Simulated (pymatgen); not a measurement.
# KCrF₃: X-ray and neutron lines compared

KCrF₃, tetragonal, space group P4/mmm (No. 123); a = 4.094 Å and c = 4.601 Å (computed by DFT). The two patterns below are simulations from the same structure, for Cu Kα₁ radiation (1.5406 Å) and neutrons of 1.225 Å (without magnetic scattering). The axis Q = 4π sin θ/λ doesn’t depend on the wavelength, so lines of the same planes stand at the same place.

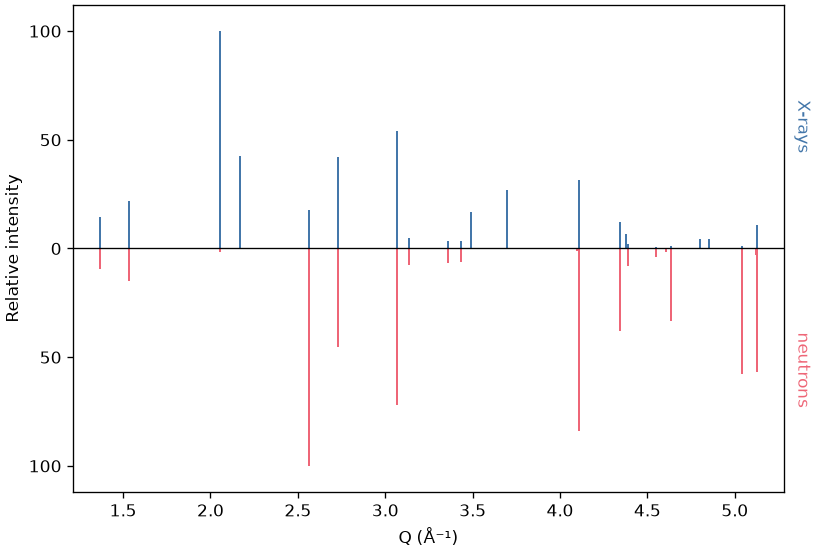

In the range that both cover, (101) (d = 3.058 Å) is the strongest line with X-rays and (111) (d = 2.450 Å) with neutrons. (111) goes from 18 % with X-rays to 100 % with neutrons. (101) goes from 100 % with X-rays to 1 % with neutrons. X-rays scatter from electrons, so Cr with 24 of them outweighs F with 9, and the atoms' scattering falls off towards high Q. Neutrons scatter from nuclei, without such a fall-off, and with scattering lengths that have nothing to do with the number of electrons: 3.6 fm for Cr, 3.7 fm for K and 5.7 fm for F. The X-ray pattern was computed with B factors of 1.3 to 1.7 Å², the neutron pattern with the atoms at rest. Both patterns are scaled to their strongest line in the range shown; lines under about 1 % are missing. Whether KCrF₃ takes this structure at room conditions isn't tested here.

Measured cost of the runs behind these results (pymatgen, KCrF3), all on 1 thread of Arm Neoverse V2, shared host:

| run | wall time |
| --- | --- |
| X-ray powder pattern | 1.2 s |
| neutron powder pattern | 1.4 s |
